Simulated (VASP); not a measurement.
# Band structure of YSb

YSb (space group Fm3̄m, No. 225); a = 6.165 Å. These bands were calculated in VASP with the r²SCAN functional (a plane-wave cutoff of 350 eV and 6 × 6 × 6 k-points). Dots are the computed points. Zero is the Fermi level.

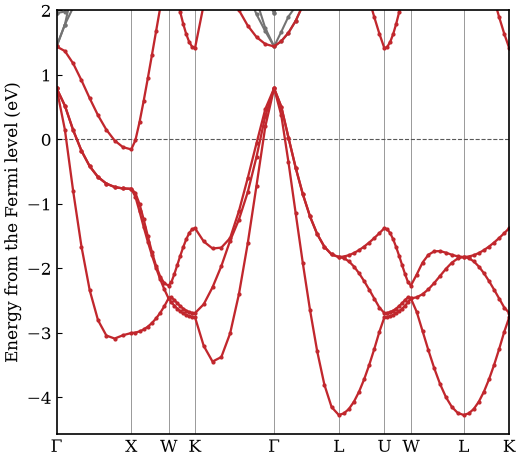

There is no gap: four bands pass through the Fermi level on the path. The lowest of them runs from −4.27 eV at L to 0.79 eV at Γ. Another, higher up, runs from −2.69 eV at K and U to 0.79 eV at Γ. No spin–orbit coupling is included, which for Sb changes the bands noticeably.

Run time: 53 s on 4 MPI ranks of Intel Xeon Platinum 8259CL at 2.50GHz (Skylake/Cascade Lake), shared host (VASP, SCF and bands, r2SCAN, YSb, 2 atoms, k-mesh 6×6×6, cutoff 350 eV).
